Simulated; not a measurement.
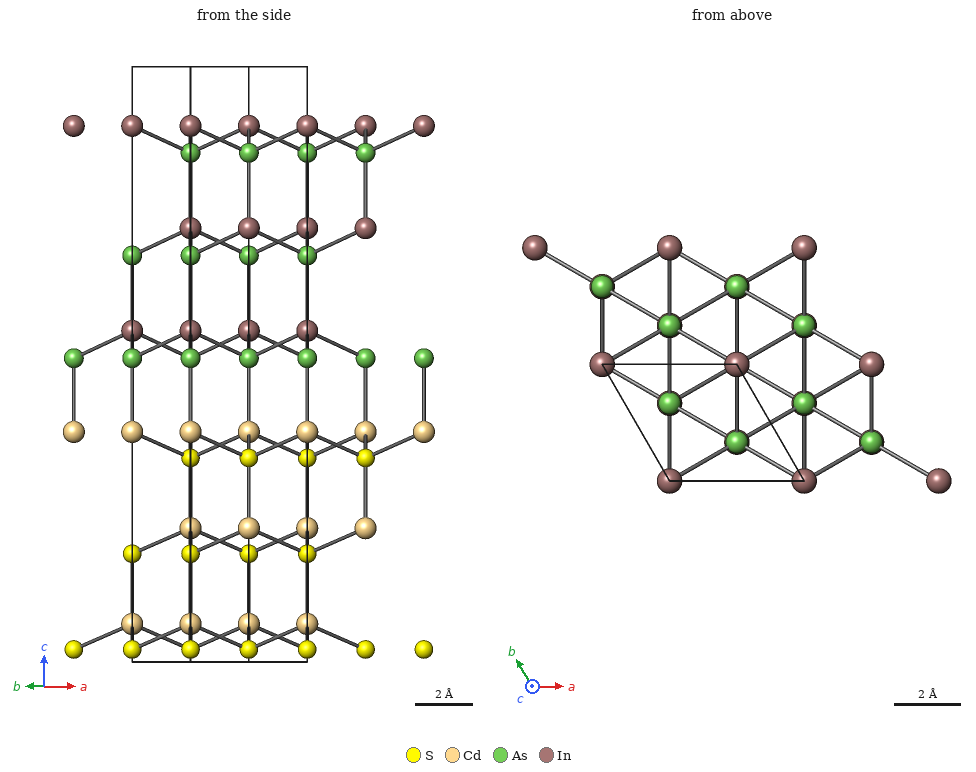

A ball-and-stick picture of a periodic stack of two materials, seen from the side and from above; the box is the simulation cell in a reduced setting, and 2×2 cells are drawn in the plane (a layer on the cell's face shows at both ends).

### Name the layers and the planes on which they meet.

CdS (1 1 1) (F-43m, 6 atoms) and InAs (1 1 1) (F-43m, 6 atoms).

### Give the in-plane cell and the period of the stack.

The in-plane vectors are 4.12 and 4.12 Å long, those of CdS, to which InAs is strained; the stack repeats after 21.0 Å.

The atoms and the stacking vector were relaxed with the program, DFT PBEsol, scalar-relativistic, plane waves, PAW, the in-plane cell held. The two parents, named as they started, are listed structures, not always the stable forms, and thin layers can change their stacking on relaxation.

Run time: the PBEsol cell relaxation behind this (12 atoms in its input) took 34 min of wall time on one thread (processor not recorded). The program was a development build.
